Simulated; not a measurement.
# SiNHO (triplet): correlated methods under varied settings

What do other methods and options give for SiNHO (triplet) at this geometry, and how long do they take?

The runs use an electronic-structure code, Gaussian basis; the settings change from run to run.

20 further runs of the same task are left out: 7 that didn't finish, 13 set aside as unsound or not needed. Runs told in other sessions of the task aren't counted.

## Step 1: The system

The geometry is a PBE0/def2-TZVP stationary point (not a proven minimum) of the parent state, kept for this charge and spin.

4 atoms, charge 0, spin multiplicity 3.

Atoms are counted from 1 here; the program's logs count them from 0.

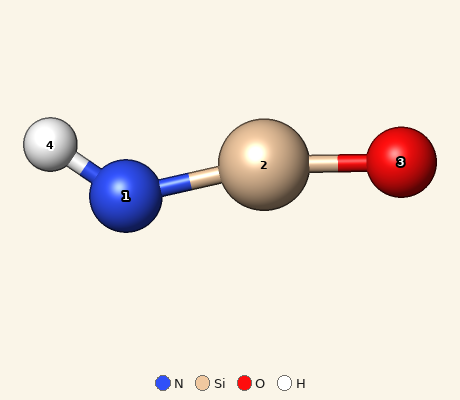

The structure; nitrogen blue, silicon light orange, oxygen red, hydrogen white; atoms are numbered from 1 in the order of the file.

## Step 2: MP2 on UHF/cc-pVDZ

Contents of in.yaml:

```yaml
crystal:
  periodic: [false, false, false]
  atoms:
    - {symbol: N, position_ang: [0.000012, -0.239716, 0.953850]}
    - {symbol: Si, position_ang: [0.000042, -0.027109, -0.589510]}
    - {symbol: O, position_ang: [-0.000001, -0.130416, -2.095112]}
    - {symbol: H, position_ang: [-0.000052, 0.397241, 1.730772]}
basis:
  gaussian: {orbitals: cc-pVDZ}
magnetization: {spin_polarized: true, initial_magnetization: 2}
correlation: {method: mp2, electrons: valence}
accuracy: high
```

Started as:

```bash
> dft run in.yaml --threads 1 --pin off --events-out ev --progress --plain --max-ram 2393MiB
```

The program printed:

```text
Functional definition: HF
  name "HF"
  cite "Fock, Z. Phys. 61, 126 (1930) doi:10.1007/BF01340294"
  parent pbe
  exchange = exact_x
  correlation = 0
1034 factors; integrals over basis functions are off by at most 4.0e-9 eV
mean field evaluation 1: about -11388.1537 eV, gradient 3.1e1 eV
mean field evaluation 2: about -11388.1712 eV, gradient 3.1e1 eV
mean field evaluation 4: about -11392.3888 eV, gradient 3.4e0 eV
mean field evaluation 8: about -11392.6241 eV, gradient 3.5e-1 eV
mean field evaluation 16: about -11392.6359 eV, gradient 4.9e-6 eV
mean field evaluation 32: about -11392.2350 eV, gradient 2.3e0 eV
mean field evaluation 64: about -11392.4257 eV, gradient 2.1e0 eV
mean field evaluation 96: about -11388.1544 eV, gradient 3.1e1 eV
mean field evaluation 128: about -11392.6359 eV, gradient 7.6e-6 eV
mean field -11392.63592315 eV, -418.6716479696 hartree, gradient 2.0e-8 eV, S^2 2.025247; 9 other end points of the search recorded, 0 dependent functions left out
7 core orbitals not correlated: weight in the atoms' cores, before any rotation towards them, 1.000 or more for the frozen orbitals, at most 0.000 for the correlated occupied ones
reference -11392.63592315 eV, -418.6716479696 hartree; 9, 7 occupied and 35, 37 virtual orbitals, 1034 factors
second order -10.96210347 eV of doubles, -0.00000000 eV of singles
Total energy: -11403.59802662 eV, -419.0744978419 hartree
```

Wall time 3.4 s (1 thread of Arm Neoverse V1, shared host).

From the report: ⟨S²⟩ of the determinant 2.025 (pure triplet: 2.00).

## Step 3: CCSDT on UHF/STO-3G

in.yaml, as its differences from that of step 2:

```diff
@@ -8,5 +8,6 @@
 basis:
-  gaussian: {orbitals: cc-pVDZ}
+  gaussian: {orbitals: STO-3G}
 magnetization: {spin_polarized: true, initial_magnetization: 2}
-correlation: {method: mp2, electrons: valence}
-accuracy: high
+correlation: {method: ccsdt, electrons: valence}
+scf: {lower_state_search: off}
+output: {forces: true}
```

The command is unchanged.

The program printed:

```text
Functional definition: HF
  name "HF"
  cite "Fock, Z. Phys. 61, 126 (1930) doi:10.1007/BF01340294"
  parent pbe
  exchange = exact_x
  correlation = 0
these checks for a lower state are left out or cut short: starts, cluster_reference, orbital_swaps, neighbouring_geometries, increment
342 factors; integrals over basis functions are off by at most 4.3e-8 eV
mean field evaluation 1: about -11247.1317 eV, gradient 2.2e1 eV
mean field evaluation 2: about -11247.1963 eV, gradient 2.2e1 eV
mean field evaluation 4: about -11251.8447 eV, gradient 3.2e0 eV
mean field evaluation 8: about -11252.5115 eV, gradient 9.4e-1 eV
mean field evaluation 16: about -11252.5816 eV, gradient 2.2e-6 eV
mean field -11252.58161896 eV, -413.5247472229 hartree, gradient 2.2e-6 eV, S^2 2.379936; 0 other end points of the search recorded, 0 dependent functions left out
7 core orbitals not correlated: weight in the atoms' cores, before any rotation towards them, 1.000 or more for the frozen orbitals, at most 0.000 for the correlated occupied ones
reference -11252.58161896 eV, -413.5247472229 hartree; 9, 7 occupied and 4, 6 virtual orbitals, 342 factors
second order -2.68320616 eV of doubles, -0.00000000 eV of singles
cycle   1  -3.07266180 eV  change   -3.9e-1 eV  update   1.4e-1
cycle   2  -3.58721654 eV  change   -5.1e-1 eV  update   8.6e-2
cycle   3  -4.26117121 eV  change   -6.7e-1 eV  update   6.8e-2
cycle   4  -4.34038986 eV  change   -7.9e-2 eV  update   3.1e-2
cycle   5  -4.39775176 eV  change   -5.7e-2 eV  update   2.2e-2
cycle   6  -4.48652347 eV  change   -8.9e-2 eV  update   1.4e-2
cycle   7  -4.50084951 eV  change   -1.4e-2 eV  update   8.9e-3
cycle   8  -4.48525086 eV  change    1.6e-2 eV  update   5.9e-3
cycle   9  -4.50133705 eV  change   -1.6e-2 eV  update   3.8e-3
cycle  10  -4.50674398 eV  change   -5.4e-3 eV  update   2.3e-3
cycle  11  -4.50534977 eV  change    1.4e-3 eV  update   1.5e-3
cycle  12  -4.50581692 eV  change   -4.7e-4 eV  update   8.8e-4
cycle  13  -4.50524207 eV  change    5.7e-4 eV  update   4.7e-4
cycle  14  -4.50515282 eV  change    8.9e-5 eV  update   3.1e-4
cycle  15  -4.50553295 eV  change   -3.8e-4 eV  update   2.1e-4
cycle  16  -4.50548440 eV  change    4.9e-5 eV  update   1.5e-4
cycle  17  -4.50545879 eV  change    2.6e-5 eV  update   1.1e-4
cycle  18  -4.50535822 eV  change    1.0e-4 eV  update   7.9e-5
cycle  19  -4.50527175 eV  change    8.6e-5 eV  update   5.1e-5
cycle  20  -4.50530609 eV  change   -3.4e-5 eV  update   3.4e-5
cycle  21  -4.50538281 eV  change   -7.7e-5 eV  update   2.5e-5
cycle  22  -4.50544111 eV  change   -5.8e-5 eV  update   1.9e-5
cycle  23  -4.50548361 eV  change   -4.2e-5 eV  update   1.3e-5
cycle  24  -4.50549356 eV  change   -1.0e-5 eV  update   9.3e-6
cycle  25  -4.50549055 eV  change    3.0e-6 eV  update   7.0e-6
cycle  26  -4.50549108 eV  change   -5.3e-7 eV  update   4.5e-6
cycle  27  -4.50548886 eV  change    2.2e-6 eV  update   2.8e-6
cycle  28  -4.50548859 eV  change    2.7e-7 eV  update   2.0e-6
cycle  29  -4.50548944 eV  change   -8.5e-7 eV  update   1.5e-6
cycle  30  -4.50548993 eV  change   -5.0e-7 eV  update   1.0e-6
cycle  31  -4.50548921 eV  change    7.3e-7 eV  update   7.5e-7
cycle  32  -4.50548915 eV  change    5.2e-8 eV  update   5.4e-7
cycle  33  -4.50548888 eV  change    2.7e-7 eV  update   4.3e-7
cycle  34  -4.50548898 eV  change   -9.7e-8 eV  update   3.5e-7
cycle  35  -4.50548916 eV  change   -1.9e-7 eV  update   2.8e-7
cycle  36  -4.50548955 eV  change   -3.9e-7 eV  update   2.3e-7
cycle  37  -4.50548964 eV  change   -8.8e-8 eV  update   2.0e-7
cycle  38  -4.50548989 eV  change   -2.5e-7 eV  update   1.8e-7
cycle  39  -4.50548994 eV  change   -5.2e-8 eV  update   1.6e-7
the calculation of the forces begins
Total energy: -11257.08710890 eV, -413.6903209244 hartree
Atom 0 at     0.000012    -0.239716     0.953850 Å, force    -0.000463    -4.835621     6.167406 eV/Å
Atom 1 at     0.000042    -0.027109    -0.589510 Å, force     0.001528     5.271575    -2.027838 eV/Å
Atom 2 at    -0.000001    -0.130416    -2.095112 Å, force    -0.000802    -2.286970    -6.335366 eV/Å
Atom 3 at    -0.000052     0.397241     1.730772 Å, force    -0.000263     1.851016     2.195798 eV/Å
Dipole moment:    -0.000063     0.080828     0.188024 e Å
Checks for a lower state left out: starts, cluster_reference, orbital_swaps, neighbouring_geometries, increment
```

It took 3.9 s on 1 thread of Arm Neoverse V1, shared host.

From the report: ⟨S²⟩ of the determinant 2.380 (pure triplet: 2.00); correlation -4.5055 eV; T1 0.075; largest double amplitude 0.18.

## Step 4: BCCD(T) on UHF/def2-SVP

in.yaml, as its differences from that of step 3:

```diff
@@ -8,6 +8,6 @@
 basis:
-  gaussian: {orbitals: STO-3G}
+  gaussian: {orbitals: def2-SVP}
 magnetization: {spin_polarized: true, initial_magnetization: 2}
-correlation: {method: ccsdt, electrons: valence}
-scf: {lower_state_search: off}
+correlation: {method: bccd_t, electrons: outside_noble_gas}
+accuracy: high
 output: {forces: true}
```

Launched as before.

The program printed:

```text
Functional definition: HF
  name "HF"
  cite "Fock, Z. Phys. 61, 126 (1930) doi:10.1007/BF01340294"
  parent pbe
  exchange = exact_x
  correlation = 0
959 factors; integrals over basis functions are off by at most 3.5e-9 eV
mean field evaluation 1: about -11382.7453 eV, gradient 3.1e1 eV
mean field evaluation 2: about -11382.8156 eV, gradient 3.1e1 eV
mean field evaluation 4: about -11387.1096 eV, gradient 3.5e0 eV
mean field evaluation 8: about -11387.3293 eV, gradient 6.8e-1 eV
mean field evaluation 16: about -11387.3668 eV, gradient 6.5e-8 eV
mean field evaluation 32: about -11387.3631 eV, gradient 1.7e-1 eV
mean field evaluation 64: about -11387.3668 eV, gradient 3.3e-6 eV
mean field evaluation 96: about -11387.3667 eV, gradient 7.2e-2 eV
mean field evaluation 128: about -11385.0053 eV, gradient 1.1e1 eV
mean field evaluation 160: about -11387.2606 eV, gradient 1.4e0 eV
mean field evaluation 192: about -11377.0803 eV, gradient 2.4e1 eV
mean field evaluation 224: about -11386.5209 eV, gradient 3.4e-2 eV
mean field evaluation 256: about -11386.5825 eV, gradient 1.7e-1 eV
mean field evaluation 288: about -11386.5874 eV, gradient 1.4e-1 eV
mean field evaluation 320: about -11384.3431 eV, gradient 5.1e-1 eV
mean field evaluation 352: about -11379.2819 eV, gradient 3.5e1 eV
mean field evaluation 384: about -11384.0437 eV, gradient 2.5e-1 eV
mean field evaluation 416: about -11384.0669 eV, gradient 2.8e-1 eV
mean field evaluation 448: about -11384.1189 eV, gradient 1.4e-1 eV
mean field evaluation 480: about -11387.1023 eV, gradient 1.8e-3 eV
mean field evaluation 512: about -11384.8640 eV, gradient 2.1e-3 eV
mean field evaluation 544: about -11383.1948 eV, gradient 2.2e0 eV
mean field evaluation 576: about -11382.9913 eV, gradient 8.9e-2 eV
mean field evaluation 608: about -11383.4107 eV, gradient 2.2e-3 eV
mean field evaluation 640: about -11380.3440 eV, gradient 2.8e1 eV
mean field -11387.36677558 eV, -418.4780103681 hartree, gradient 5.4e-8 eV, S^2 2.027339; 16 other end points of the search recorded, 0 dependent functions left out
determinant -11387.36677558 eV, -418.4780103681 hartree, with singles and doubles -11398.74395727 eV, -418.8961140835 hartree
determinant -11387.10230323 eV, -418.4682911887 hartree, with singles and doubles -11398.39088464 eV, -418.8831389038 hartree
determinant -11386.52103884 eV, -418.4469301162 hartree, with singles and doubles -11397.71070745 eV, -418.8581428531 hartree
determinant -11384.86400715 eV, -418.3860353247 hartree, with singles and doubles -11396.26435798 eV, -418.8049904902 hartree
determinant -11384.66390062 eV, -418.3786815454 hartree, with singles and doubles -11396.13153683 eV, -418.8001094032 hartree
determinant -11384.32764670 eV, -418.3663244416 hartree, with singles and doubles -11395.58567628 eV, -418.7800493978 hartree
determinant -11384.11967547 eV, -418.3586816400 hartree, with singles and doubles -11395.91484760 eV, -418.7921462206 hartree
determinant -11387.36677558 eV, -418.4780103681 hartree, with singles and doubles -11398.77451531 eV, -418.8972370708 hartree
determinant -11387.10230323 eV, -418.4682911887 hartree, with singles and doubles -11398.42629567 eV, -418.8844402351 hartree
7 core orbitals not correlated: weight in the atoms' cores, before any rotation towards them, 1.000 or more for the frozen orbitals, at most 0.000 for the correlated occupied ones
reference -11387.36677558 eV, -418.4780103681 hartree; 9, 7 occupied and 35, 37 virtual orbitals, 959 factors
second order -10.91136386 eV of doubles, -0.00000000 eV of singles
cycle   1  -11.26830452 eV  change    1.4e-1 eV  update   4.6e-2
cycle   2  -11.33084133 eV  change   -6.3e-2 eV  update   1.8e-2
cycle   3  -11.33846792 eV  change   -7.6e-3 eV  update   6.7e-3
cycle   4  -11.32901245 eV  change    9.5e-3 eV  update   3.8e-3
cycle   5  -11.33082563 eV  change   -1.8e-3 eV  update   2.9e-3
cycle   6  -11.33047757 eV  change    3.5e-4 eV  update   2.3e-3
cycle   7  -11.32942708 eV  change    1.1e-3 eV  update   1.5e-3
cycle   8  -11.32839290 eV  change    1.0e-3 eV  update   1.1e-3
cycle   9  -11.32779957 eV  change    5.9e-4 eV  update   6.3e-4
cycle  10  -11.32758094 eV  change    2.2e-4 eV  update   3.1e-4
cycle  11  -11.32736236 eV  change    2.2e-4 eV  update   1.4e-4
cycle  12  -11.32734822 eV  change    1.4e-5 eV  update   6.6e-5
cycle  13  -11.32736621 eV  change   -1.8e-5 eV  update   3.6e-5
cycle  14  -11.32736334 eV  change    2.9e-6 eV  update   1.8e-5
cycle  15  -11.32736177 eV  change    1.6e-6 eV  update   1.1e-5
cycle  16  -11.32736972 eV  change   -8.0e-6 eV  update   8.0e-6
cycle  17  -11.32736771 eV  change    2.0e-6 eV  update   4.0e-6
cycle  18  -11.32736707 eV  change    6.4e-7 eV  update   2.3e-6
cycle  19  -11.32736738 eV  change   -3.2e-7 eV  update   1.4e-6
cycle  20  -11.32736689 eV  change    4.9e-7 eV  update   7.9e-7
cycle  21  -11.32736704 eV  change   -1.5e-7 eV  update   6.5e-7
cycle  22  -11.32736725 eV  change   -2.2e-7 eV  update   5.9e-7
cycle  23  -11.32736642 eV  change    8.4e-7 eV  update   5.5e-7
cycle  24  -11.32736663 eV  change   -2.1e-7 eV  update   5.3e-7
cycle  25  -11.32736643 eV  change    1.9e-7 eV  update   5.1e-7
cycle  26  -11.32736656 eV  change   -1.3e-7 eV  update   4.5e-7
cycle  27  -11.32736669 eV  change   -1.3e-7 eV  update   3.5e-7
cycle  28  -11.32736665 eV  change    3.5e-8 eV  update   2.3e-7
cycle  29  -11.32736662 eV  change    3.5e-8 eV  update   1.3e-7
cycle  30  -11.32736655 eV  change    6.8e-8 eV  update   6.1e-8
cycle  31  -11.32736652 eV  change    3.0e-8 eV  update   2.9e-8
cycle  32  -11.32736653 eV  change   -3.5e-9 eV  update   1.3e-8
cycle  33  -11.32736652 eV  change    6.6e-9 eV  update   7.9e-9
cycle  34  -11.32736652 eV  change  -6.2e-10 eV  update   5.1e-9
cycle  35  -11.32736652 eV  change   5.6e-10 eV  update   3.8e-9
cycle  36  -11.32736651 eV  change    4.3e-9 eV  update   2.5e-9
cycle  37  -11.32736651 eV  change   1.9e-10 eV  update   1.5e-9
perturbative correction -0.54160570 eV, -0.0199036423 hartree
the calculation of the forces begins
Total energy: -11399.23574779 eV, -418.9141870519 hartree
Atom 0 at     0.000012    -0.239716     0.953850 Å, force    -0.000334    -2.316425     6.319894 eV/Å
Atom 1 at     0.000042    -0.027109    -0.589510 Å, force     0.000810     2.986556    -4.198041 eV/Å
Atom 2 at    -0.000001    -0.130416    -2.095112 Å, force    -0.000388    -1.147320    -2.849589 eV/Å
Atom 3 at    -0.000052     0.397241     1.730772 Å, force    -0.000088     0.477189     0.727736 eV/Å
Dipole moment:    -0.000055     0.114930     0.795815 e Å
```

Wall time 72 s (1 thread of Arm Neoverse V1, shared host); peak memory 0.41 GiB.

From the report: ⟨S²⟩ of the determinant 2.027 (pure triplet: 2.00); correlation -11.8690 eV; largest double amplitude 0.08.

## Step 5: All runs side by side

```tsv
level	correlated	functions	energy (eV)	time
MP2 on UHF/cc-pVDZ	valence	51	-11403.5980	3.4 s
CCSDT on UHF/STO-3G	valence	20	-11257.0871	3.9 s
BCCD(T) on UHF/def2-SVP	outside noble gas	51	-11399.2357	72 s
```

## Step 6: Outcome

```
quantity                          value
    runs                              3
quickest      MP2 on UHF/cc-pVDZ, 3.4 s
 slowest  BCCD(T) on UHF/def2-SVP, 72 s
```

In words: Total energies in different bases, with other cores or another treatment of relativity can't be set against each other. BCCD(T) on UHF/def2-SVP took 21 times as long as MP2 on UHF/cc-pVDZ; the jobs differ in more than the method.
